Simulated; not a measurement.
# How much light does one layer of PbO absorb?

A sheet of PbO, a = 4.049 Å in the plane. Its cell was built from a single layer of SnO, with all Sn replaced by Pb. The program computed the response with r²SCAN, for independent particles, on a mesh of 12 × 12 × 1 k-points, with Gaussian lines of 0.17 eV full width. The curve is for a free sheet in a vacuum, with light falling on it at a right angle.

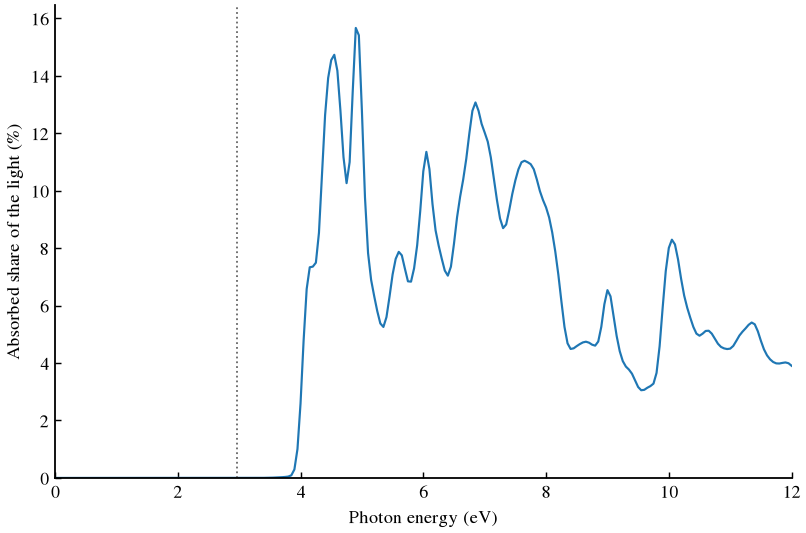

The dotted line marks the smallest vertical gap on the mesh, 2.97 eV. Absorption sets in only near 3.9 eV, since the transitions below are too weak for a field in the plane. In the range drawn absorption is strongest at 4.9 eV, where the sheet takes up 15.7 % of the light. At 4 eV it absorbs 2.6 %.

The attraction between electron and hole, which binds excitons especially strongly in sheets, is left out. Local fields are left out too. r²SCAN as a rule gives too small a gap, which the missing attraction, strong in sheets, offsets in part. Spin–orbit coupling, sizeable for Pb, isn't included. Whether the sheet is stable in this form isn't tested.

Measured cost: 30 s on 4 threads of Intel Xeon 6975P-C (Granite Rapids), shared host (SCF and optical response, r2SCAN, PbO, 4 atoms, k-mesh 7×7×1, cutoff 500 eV, dense mesh 12×12×1).
